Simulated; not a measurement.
# Magnetic orders of MnAlGe

MnAlGe (space group P4/nmm, No. 129), a = 3.914 Å and c = 5.933 Å. Several collinear patterns were run to self-consistency, and a Heisenberg model was made from the exchange couplings of one of them. Level: PBE.

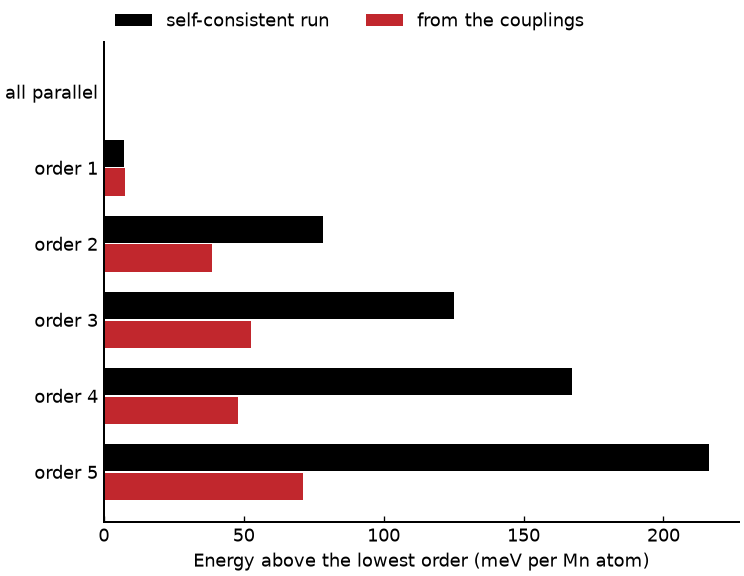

The table tells how many Mn neighbours at a given distance are antiparallel, for the strongest couplings that tell these orders apart (J in meV). Turning one neighbour from parallel to antiparallel adds 2J to the energy per atom. Other couplings, not listed, change the energies by up to 5.48 meV.

| order | of 4 at 2.77 Å (J = 5.55) | of 4 at 3.91 Å (J = 3.13) | of 8 at 6.19 Å (J = 0.78) | of 8 at 6.55 Å (J = −0.46) | of 8 at 7.11 Å (J = 0.86) | self-consistent (meV) | from couplings (meV) |
| --- | --- | --- | --- | --- | --- | --- | --- |
| all parallel | 0 | 0 | 0 | 0 | 0 | 0.00 | 0.00 |
| order 1 | 0 | 0 | 0 | 8 | 8 | 7.25 | 7.58 |
| order 2 | 2 | 2 | 4 | 4 | 4 | 78.2 | 38.7 |
| order 3 | 2 | 4 | 4 | 4 | 0 | 125.0 | 52.5 |
| order 4 | 4 | 0 | 8 | 8 | 0 | 167.4 | 47.9 |
| order 5 | 4 | 0 | 8 | 0 | 8 | 216.2 | 71.1 |

Of the six collinear orders, the one with all moments parallel is lowest. Order 5 costs the most, 216.2 meV. Other patterns weren't tried. A model of fixed couplings doesn't carry over well here: taken from small rotations in the lowest state, they are off by up to 145.1 meV, and they swap order 3 and order 4. The measured Curie temperature is about 503 K (PMC11469258).

Unless a measurement is named, the values are calculated.

Wall times of the underlying runs (PBE, spin-polarised, MnAlGe, cutoff 420 eV), all on 4 threads of Arm Neoverse V2, shared host:

| run | atoms | k-mesh | runs | wall time |
| --- | --- | --- | --- | --- |
| SCF | 6 | 8×8×8 | 2 | 12 to 24 s each |
| SCF | 12 | 8×8×4 | 2 | 14 s each |
| SCF | 12 | 8×4×8 | 1 | 29 s |
| SCF | 12 | 4×8×8 | 1 | 18 s |
| SCF, exchange couplings and bands, from a saved state | 6 | 8×8×8 | 1 | 14 min |

Each time is that of one step. Some steps read the files of earlier runs, which need not all be listed here.
